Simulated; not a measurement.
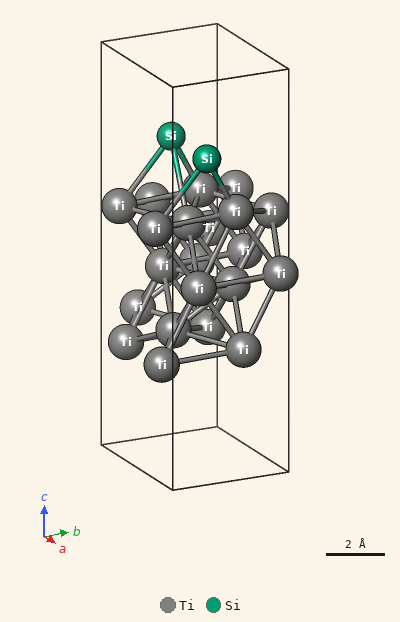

*The input geometry (ball-and-stick view of the 2 × 1 repeat of the cell, with the vacuum cut short, seen slightly off an axis). An atom can appear more than once, as a periodic image.*

Geometry relaxation of Ti$_{9}$Si (part 1 of 2)

System: Ti$_{9}$Si (slab, 10 atoms in the cell).
Method: DFT PBE, scalar-relativistic, plane waves, PAW, PAW set soft_1, no spin polarisation.

The structure derives from a Materials Project entry. The input holds or restrains some coordinates. Forces given for the steps count only the free coordinates.

**The input**
```yaml
crystal:
  lattice:
    - [4.5793473381, 0.0, 0.0]
    - [-2.289673669, 4.8731803173, 0.0]
    - [0.0, 0.0, 20.8008028311]
  atoms:
    - { symbol: Ti, position: [0.5259511637, 0.0519023274, 0.19230027] }
    - { symbol: Ti, position: [0.8311413964, 0.6622827928, 0.2107665519] }
    - { symbol: Ti, position: [0.1363316291, 0.2726632583, 0.229232834] }
    - { symbol: Ti, position: [0.3570925601, 0.7141851202, 0.3030979621] }
    - { symbol: Ti, position: [0.6640847992, 0.3281368264, 0.3193552711] }
    - { symbol: Ti, position: [0.9697449144, 0.9393324533, 0.3378269322] }
    - { symbol: Ti, position: [0.1905287611, 0.3816414126, 0.4115069858] }
    - { symbol: Ti, position: [0.5011079414, 0.0025593214, 0.4254608482] }
    - { symbol: Ti, position: [0.8026484359, 0.605537828, 0.4471367238] }
    - { symbol: Si, position: [0.8026484359, 1.355537828, 0.5457981111] }
basis:
  ecutwfc: 420
kpoints:
  mp_grid: { grid: [7, 6, 1] }
hamiltonian:
  xc: pbe
  pseudopotentials: { kind: paw, paw: { folder: soft_1 } }
scf:
  occupations: { method: gaussian, width: 0.1 }
output:
  forces: true
  eigenvalues: true
relax:
  adjacent_minimum: "off"
  f_tol: 0.025
  max_steps: 16
  constraints: [{ sites: [0, 1, 2, 3, 4, 5, 6, 7, 8] }, { sites: [9], fix: xy }]
efield:
  axis: 3
  dipole_correction: true
  ramp_width: 0.04
```

Launched with:
```bash
dft run input.yaml --threads 4 --pin off --max-ram 12288MiB --backend cpu --events-out ev --progress --plain --runs-dir out
```

**The program's output**
```
Engine: dft, aarch64-unknown-linux-gnu
Pseudopotentials: kind: paw
Pseudopotential: Ti, paw, valence charge 12, recommended cutoff 420 eV (normal), [file]
Pseudopotential: Si, paw, valence charge 4, recommended cutoff 420 eV (normal), [file]
Functional definition: PBE
  parameter kappa = 0.804
  parameter beta = 0.06672455060314922
  exchange = pbe_x(kappa = kappa, mu = beta*pi^2/3)
  correlation = pbe_c(beta = beta)
Crystal: 10 atoms, lattice volume = 464.190 Å³
Basis set: ecut = 420 eV, 9023 PW (Γ), exchange–correlation on 64×72×288 points (8 copies of the dense FFT grid, shifted against one another)
Bands: 68, of which v1, the nominal top of the filled ones, is band 56 counted from 1 (55 counted from 0)
Symmetry: 1 space group operations
Space group: P1 (ITA 1), of the structure as read, at distance tolerance 7.7e-5 Å
k-points: 22 of 42 (time reversal used)
Non-local potential: Ti, projectors of the file, l = 0: 3, l = 1: 2, l = 2: 3, l = 3: 1
Non-local potential: Si, projectors of the file, l = 0: 2, l = 1: 2, l = 2: 1
PAW form: soft (Blöchl's): semilocal exchange-correlation on the pseudo side does not see the compensation charge
PAW one-centre angular grid: Ti, 590 points (default); XC on 64 Gauss nodes
PAW one-centre angular grid: Si, 110 points (default); XC on 64 Gauss nodes
Initial density: superposition of atomic densities (neutral atoms: chi_scale 0, normalization atom)
Initial wavefunctions: pseudopotential atomic-orbital guess
Functional: x = pbe(κ = 0.804, μ = 0.2195149727645171), c = pbe(β = 0.06672455060314922)
SCF iter   1: F=—  HF=-23136.643232 eV  |F-HF|=—  |Δ(HF+E_count)|=         —  Δρ=5.74e-2  dr2=1.63e2  ethr=3.10e-3  p=0.000 e·Å  D=3.22e-7 V/Å  ΔV_dip=-0.00 eV  dr2_dipole=1.35e0  V_vac-E_F(+/−)=7.92/7.92 eV  ⟨swp⟩=10.1  Hψ=7422  notcnv=0
efield: sawtooth ramp at fractional position 0.8490 (placed from the atoms, in the widest stretch of the axis that holds none; the zero of the levels goes with the place), width 0.0400; the density the first Hamiltonian is built on has a dipole p = 0.000 e·Å; the dipole correction subtracts the counter field D = 3.22e-7 V/Å, which shifts the + side's vacuum level by -0.00 eV against the − side's; the planar-averaged density in the ramp window peaks in size at 4.5e-7 e/Å³
preconditioner: auto → LDOS  [metal: Δε(μ)=0.015 eV  Ē_g=2.788 eV  σ=0.100 eV  W_gap=0.08  n_scr=80 (ndim 8)  ℏωp=10.9 eV  f_vac=0.499  D(μ)=14.06/eV (n_scr^D=84)  β→1.0]
SCF iter   2: F=—  HF=-23134.972427 eV  |F-HF|=—  |Δ(HF+E_count)|=    1.67e0  Δρ=7.12e-2  dr2=2.34e2  ethr=3.10e-3  p=-0.467 e·Å  D=-1.82e-1 V/Å  ΔV_dip=3.79 eV  dr2_dipole=4.44e1  V_vac-E_F(+/−)=4.05/0.27 eV  ⟨swp⟩=11.5  Hψ=6421  notcnv=0  defer=82
SCF iter   3: F=—  HF=-23126.511596 eV  |F-HF|=—  |Δ(HF+E_count)|=    8.46e0  Δρ=1.54e-2  dr2=4.03e0  ethr=3.10e-3  p=-0.109 e·Å  D=-4.25e-2 V/Å  ΔV_dip=0.88 eV  dr2_dipole=1.33e-1  V_vac-E_F(+/−)=5.13/4.25 eV  ⟨swp⟩=9.6  Hψ=5837  notcnv=0  defer=79
SCF iter   4: F=—  HF=-23126.374271 eV  |F-HF|=—  |Δ(HF+E_count)|=   1.37e-1  Δρ=4.58e-3  dr2=1.41e-1  ethr=3.10e-3  p=-0.112 e·Å  D=-4.35e-2 V/Å  ΔV_dip=0.90 eV  dr2_dipole=6.89e-3  V_vac-E_F(+/−)=5.29/4.38 eV  ⟨swp⟩=3.8  Hψ=2461  notcnv=0  defer=61
SCF iter   5: F=—  HF=-23126.384296 eV  |F-HF|=—  |Δ(HF+E_count)|=   1.00e-2  Δρ=3.11e-3  dr2=9.96e-2  ethr=1.26e-4  p=-0.123 e·Å  D=-4.79e-2 V/Å  ΔV_dip=1.00 eV  dr2_dipole=8.36e-3  V_vac-E_F(+/−)=5.22/4.22 eV  ⟨swp⟩=4.9  Hψ=3016  notcnv=0  defer=64
SCF iter   6: F=—  HF=-23126.383711 eV  |F-HF|=—  |Δ(HF+E_count)|=   5.85e-4  Δρ=9.45e-4  dr2=9.67e-3  ethr=8.89e-5  p=-0.127 e·Å  D=-4.96e-2 V/Å  ΔV_dip=1.03 eV  dr2_dipole=9.51e-5  V_vac-E_F(+/−)=5.16/4.13 eV  ⟨swp⟩=2.2  Hψ=1818  notcnv=0  defer=56
SCF iter   7: F=—  HF=-23126.384194 eV  |F-HF|=—  |Δ(HF+E_count)|=   4.83e-4  Δρ=3.18e-4  dr2=1.28e-3  ethr=8.64e-6  p=-0.132 e·Å  D=-5.14e-2 V/Å  ΔV_dip=1.07 eV  dr2_dipole=5.69e-5  V_vac-E_F(+/−)=5.13/4.06 eV  ⟨swp⟩=2.0  Hψ=1915  notcnv=0  defer=56
SCF iter   8: F=—  HF=-23126.384387 eV  |F-HF|=—  |Δ(HF+E_count)|=   1.93e-4  Δρ=1.75e-4  dr2=4.18e-4  ethr=1.15e-6  p=-0.134 e·Å  D=-5.23e-2 V/Å  ΔV_dip=1.09 eV  dr2_dipole=1.59e-4  V_vac-E_F(+/−)=5.13/4.04 eV  ⟨swp⟩=2.0  Hψ=1913  notcnv=0  defer=56
SCF iter   9: F=—  HF=-23126.384405 eV  |F-HF|=—  |Δ(HF+E_count)|=   1.80e-5  Δρ=7.70e-5  dr2=8.20e-5  ethr=3.73e-7  p=-0.136 e·Å  D=-5.29e-2 V/Å  ΔV_dip=1.10 eV  dr2_dipole=6.70e-6  V_vac-E_F(+/−)=5.12/4.02 eV  ⟨swp⟩=2.0  Hψ=1831  notcnv=0  defer=56
SCF iter  10: F=—  HF=-23126.384403 eV  |F-HF|=—  |Δ(HF+E_count)|=   2.42e-6  Δρ=3.81e-5  dr2=3.08e-5  ethr=7.32e-8  p=-0.136 e·Å  D=-5.32e-2 V/Å  ΔV_dip=1.11 eV  dr2_dipole=4.66e-6  V_vac-E_F(+/−)=5.12/4.01 eV  ⟨swp⟩=2.4  Hψ=1923  notcnv=0  defer=56
SCF iter  11: F=-23126.384400 eV  HF=-23126.384404 eV  |F-HF|=4.47e-6  |Δ(HF+E_count)|=   1.67e-6  Δρ=2.06e-5  dr2=6.12e-6  ethr=1.40e-8  p=-0.137 e·Å  D=-5.33e-2 V/Å  ΔV_dip=1.11 eV  dr2_dipole=7.87e-7  V_vac-E_F(+/−)=5.12/4.01 eV  ⟨swp⟩=24.8  Hψ=8272  notcnv=0
SCF 1 converged in 11 iterations: F = -23126.384400 eV  dr2 = 6.12e-6
  greatest PAW one-centre occupation: 0.999 electrons in one spin orbital (limit 2), on the Ti atom at site 4 (counted from 0), in its partial waves of l = 0
relax step   1: F+E_penalty+E_count = -23126.38439974 eV  Δ(F+E_penalty+E_count) = +0.000e0 eV  max|allowed force component| = 1.037e0 eV/Å  Δτ_max = 0.0000 Å  (11 SCF iters, dr2 threshold 1.56e-5 eV, accepted)
Initial density: handed on by an earlier stage of this run
Initial wavefunctions: those handed on with the density
iter 1 solved again at ethr=3.05e-3 eV; its pass at ethr=3.10e-3 eV (dr2=3.42e0 eV) is discarded
SCF iter   1: F=—  HF=-23126.576554 eV  |F-HF|=—  |Δ(HF+E_count)|=         —  Δρ=9.67e-3  dr2=3.78e0  ethr=3.05e-3  p=-0.137 e·Å  D=-5.33e-2 V/Å  ΔV_dip=1.11 eV  dr2_dipole=1.57e0  V_vac-E_F(+/−)=5.17/4.06 eV  ⟨swp⟩=1.0  Hψ=4186  notcnv=0  defer=59
efield: sawtooth ramp at fractional position 0.8490 (handed on by an earlier solve), width 0.0400; the density the first Hamiltonian is built on has a dipole p = -0.137 e·Å; the dipole correction subtracts the counter field D = -5.33e-2 V/Å, which shifts the + side's vacuum level by +1.11 eV against the − side's; the planar-averaged density in the ramp window peaks in size at 5.4e-6 e/Å³
preconditioner: auto → LDOS  [metal: Δε(μ)=0.002 eV  Ē_g=2.395 eV  σ=0.100 eV  W_gap=0.01  n_scr=80 (ndim 8)  ℏωp=10.9 eV  f_vac=0.518  D(μ)=19.07/eV (n_scr^D=154)  β→1.0]
SCF iter   2: F=—  HF=-23126.502278 eV  |F-HF|=—  |Δ(HF+E_count)|=   7.43e-2  Δρ=2.94e-3  dr2=1.13e-1  ethr=3.05e-3  p=-0.141 e·Å  D=-5.49e-2 V/Å  ΔV_dip=1.14 eV  dr2_dipole=3.78e-2  V_vac-E_F(+/−)=5.15/4.00 eV  ⟨swp⟩=1.1  Hψ=1436  notcnv=0  defer=59
SCF iter   3: F=—  HF=-23126.504046 eV  |F-HF|=—  |Δ(HF+E_count)|=   1.77e-3  Δρ=1.01e-3  dr2=1.01e-2  ethr=1.01e-4  p=-0.139 e·Å  D=-5.43e-2 V/Å  ΔV_dip=1.13 eV  dr2_dipole=1.14e-3  V_vac-E_F(+/−)=5.14/4.01 eV  ⟨swp⟩=2.0  Hψ=2268  notcnv=0  defer=58
SCF iter   4: F=—  HF=-23126.503365 eV  |F-HF|=—  |Δ(HF+E_count)|=   6.81e-4  Δρ=4.52e-4  dr2=2.45e-3  ethr=9.05e-6  p=-0.137 e·Å  D=-5.34e-2 V/Å  ΔV_dip=1.11 eV  dr2_dipole=2.00e-4  V_vac-E_F(+/−)=5.12/4.01 eV  ⟨swp⟩=2.0  Hψ=2033  notcnv=0  defer=58
SCF iter   5: F=—  HF=-23126.503412 eV  |F-HF|=—  |Δ(HF+E_count)|=   4.74e-5  Δρ=1.14e-4  dr2=1.11e-4  ethr=2.18e-6  p=-0.136 e·Å  D=-5.29e-2 V/Å  ΔV_dip=1.10 eV  dr2_dipole=1.90e-5  V_vac-E_F(+/−)=5.11/4.01 eV  ⟨swp⟩=2.0  Hψ=1876  notcnv=0  defer=58
SCF iter   6: F=-23126.503393 eV  HF=-23126.503434 eV  |F-HF|=4.07e-5  |Δ(HF+E_count)|=   2.13e-5  Δρ=5.14e-5  dr2=3.53e-5  ethr=6.00e-8  p=-0.135 e·Å  D=-5.25e-2 V/Å  ΔV_dip=1.09 eV  dr2_dipole=1.29e-5  V_vac-E_F(+/−)=5.10/4.00 eV  ⟨swp⟩=15.8  Hψ=7168  notcnv=0
SCF 2 converged in 6 iterations: F = -23126.503393 eV  dr2 = 3.53e-5
relax step   2: F+E_penalty+E_count = -23126.50339284 eV  Δ(F+E_penalty+E_count) = -1.190e-1 eV  max|allowed force component| = 1.614e-1 eV/Å  Δτ_max = 0.1854 Å  (6 SCF iters, dr2 threshold 6.72e-5 eV, accepted)
SCF iter   1: F=—  HF=-23126.506614 eV  |F-HF|=—  |Δ(HF+E_count)|=         —  Δρ=1.52e-3  dr2=8.25e-2  ethr=7.02e-4  p=-0.135 e·Å  D=-5.25e-2 V/Å  ΔV_dip=1.09 eV  dr2_dipole=3.11e-2  V_vac-E_F(+/−)=5.11/4.01 eV  ⟨swp⟩=1.4  Hψ=1924  notcnv=0  defer=4
efield: sawtooth ramp at fractional position 0.8490 (handed on by an earlier solve), width 0.0400; the density the first Hamiltonian is built on has a dipole p = -0.135 e·Å; the dipole correction subtracts the counter field D = -5.25e-2 V/Å, which shifts the + side's vacuum level by +1.09 eV against the − side's; the planar-averaged density in the ramp window peaks in size at 5.3e-6 e/Å³
preconditioner: auto → LDOS  [metal: Δε(μ)=0.007 eV  Ē_g=2.381 eV  σ=0.100 eV  W_gap=0.04  n_scr=80 (ndim 8)  ℏωp=10.9 eV  f_vac=0.519  D(μ)=19.38/eV (n_scr^D=164)  β→1.0]
SCF iter   2: F=—  HF=-23126.504881 eV  |F-HF|=—  |Δ(HF+E_count)|=   1.73e-3  Δρ=3.81e-4  dr2=8.04e-4  ethr=7.37e-5  p=-0.135 e·Å  D=-5.25e-2 V/Å  ΔV_dip=1.09 eV  dr2_dipole=6.81e-6  V_vac-E_F(+/−)=5.10/4.00 eV  ⟨swp⟩=1.0  Hψ=1738  notcnv=0  defer=6
SCF iter   3: F=—  HF=-23126.505449 eV  |F-HF|=—  |Δ(HF+E_count)|=   5.67e-4  Δρ=2.10e-4  dr2=4.79e-4  ethr=7.18e-7  p=-0.134 e·Å  D=-5.23e-2 V/Å  ΔV_dip=1.09 eV  dr2_dipole=9.06e-6  V_vac-E_F(+/−)=5.09/4.00 eV  ⟨swp⟩=3.3  Hψ=2766  notcnv=0  defer=6
SCF iter   4: F=—  HF=-23126.505395 eV  |F-HF|=—  |Δ(HF+E_count)|=   5.40e-5  Δρ=1.01e-4  dr2=8.82e-5  ethr=4.27e-7  p=-0.134 e·Å  D=-5.21e-2 V/Å  ΔV_dip=1.08 eV  dr2_dipole=3.50e-7  V_vac-E_F(+/−)=5.09/4.00 eV  ⟨swp⟩=2.0  Hψ=2031  notcnv=0  defer=6
SCF iter   5: F=—  HF=-23126.505407 eV  |F-HF|=—  |Δ(HF+E_count)|=   1.20e-5  Δρ=2.36e-5  dr2=8.09e-6  ethr=7.87e-8  p=-0.133 e·Å  D=-5.19e-2 V/Å  ΔV_dip=1.08 eV  dr2_dipole=3.50e-6  V_vac-E_F(+/−)=5.08/4.00 eV  ⟨swp⟩=2.0  Hψ=1901  notcnv=0  defer=6
SCF iter   6: F=-23126.505407 eV  HF=-23126.505408 eV  |F-HF|=4.50e-7  |Δ(HF+E_count)|=   9.85e-7  Δρ=7.87e-6  dr2=7.88e-7  ethr=1.45e-9  p=-0.133 e·Å  D=-5.19e-2 V/Å  ΔV_dip=1.08 eV  dr2_dipole=2.00e-7  V_vac-E_F(+/−)=5.08/4.00 eV  ⟨swp⟩=13.5  Hψ=6375  notcnv=0
SCF 3 converged in 6 iterations: F = -23126.505407 eV  dr2 = 7.88e-7
relax step   3: F+E_penalty+E_count = -23126.50540733 eV  Δ(F+E_penalty+E_count) = -2.014e-3 eV  max|allowed force component| = 1.456e-2 eV/Å  Δτ_max = 0.0267 Å  (6 SCF iters, dr2 threshold 1.63e-6 eV, accepted)
iter 1 solved again at ethr=7.01e-10 eV; its pass at ethr=3.10e-3 eV (dr2=7.85e-7 eV) is discarded
SCF iter   1: F=—  HF=-23126.505439 eV  |F-HF|=—  |Δ(HF+E_count)|=         —  Δρ=7.83e-6  dr2=7.86e-7  ethr=7.01e-10  p=-0.133 e·Å  D=-5.19e-2 V/Å  ΔV_dip=1.08 eV  dr2_dipole=2.02e-7  V_vac-E_F(+/−)=5.08/4.00 eV  ⟨swp⟩=1.0  Hψ=3652  notcnv=0
efield: sawtooth ramp at fractional position 0.8490 (handed on by an earlier solve), width 0.0400; the density the first Hamiltonian is built on has a dipole p = -0.133 e·Å; the dipole correction subtracts the counter field D = -5.19e-2 V/Å, which shifts the + side's vacuum level by +1.08 eV against the − side's; the planar-averaged density in the ramp window peaks in size at 5.3e-6 e/Å³
preconditioner: auto → LDOS  [metal: Δε(μ)=0.004 eV  Ē_g=2.379 eV  σ=0.100 eV  W_gap=0.02  n_scr=80 (ndim 8)  ℏωp=10.9 eV  f_vac=0.519  D(μ)=19.24/eV (n_scr^D=158)  β→1.0]
SCF iter   2: F=—  HF=-23126.505408 eV  |F-HF|=—  |Δ(HF+E_count)|=   3.07e-5  Δρ=5.53e-6  dr2=3.23e-7  ethr=7.01e-10  p=-0.133 e·Å  D=-5.18e-2 V/Å  ΔV_dip=1.08 eV  dr2_dipole=4.50e-8  V_vac-E_F(+/−)=5.08/4.00 eV  ⟨swp⟩=2.0  Hψ=1885  notcnv=0
SCF iter   3: F=—  HF=-23126.505408 eV  |F-HF|=—  |Δ(HF+E_count)|=   5.21e-8  Δρ=3.64e-6  dr2=1.18e-7  ethr=2.88e-10  p=-0.133 e·Å  D=-5.18e-2 V/Å  ΔV_dip=1.08 eV  dr2_dipole=5.27e-10  V_vac-E_F(+/−)=5.08/4.00 eV  ⟨swp⟩=2.4  Hψ=2311  notcnv=0
SCF iter   4: F=-23126.505408 eV  HF=-23126.505408 eV  |F-HF|=2.55e-9  |Δ(HF+E_count)|=   2.54e-9  Δρ=7.82e-7  dr2=4.89e-9  ethr=8.93e-11  p=-0.133 e·Å  D=-5.18e-2 V/Å  ΔV_dip=1.08 eV  dr2_dipole=1.56e-12  V_vac-E_F(+/−)=5.08/4.00 eV  ⟨swp⟩=4.2  Hψ=4552  notcnv=0
SCF 4 converged in 4 iterations: F = -23126.505408 eV  dr2 = 4.89e-9
relax step   4: F+E_penalty+E_count = -23126.50540814 eV  Δ(F+E_penalty+E_count) = -8.078e-7 eV  max|allowed force component| = 1.471e-2 eV/Å  Δτ_max = 0.0000 Å  (4 SCF iters, accepted)
```

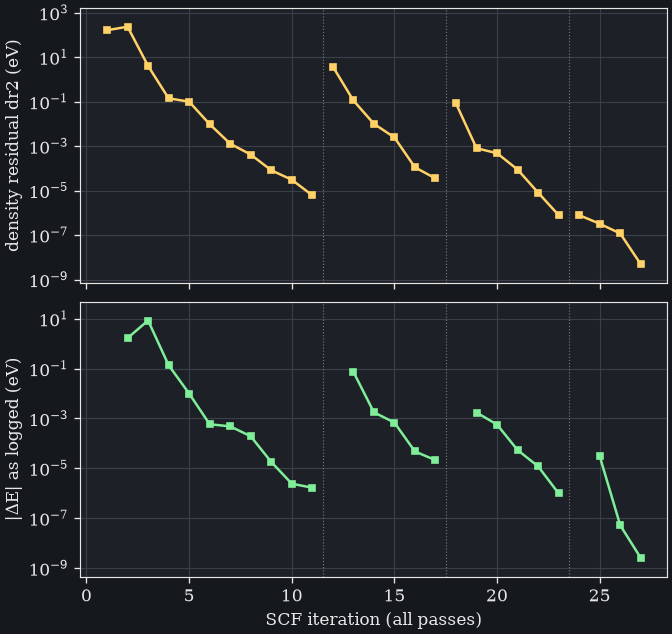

*Convergence of the self-consistent field: density residual dr2 and size of the energy change against the SCF iteration. The dotted lines part the SCF passes of the relaxation: geometry steps, rejected trials and re-solves on a re-selected basis.*

The passes take 11, 6, 6 and 4 iterations.

Run time: the PBE relaxation behind this (10 atoms in its input) took 96 s of wall time on 4 threads of Arm Neoverse V1, with a peak memory of 1.3 GiB. The host was shared with other jobs. The program was a development build.
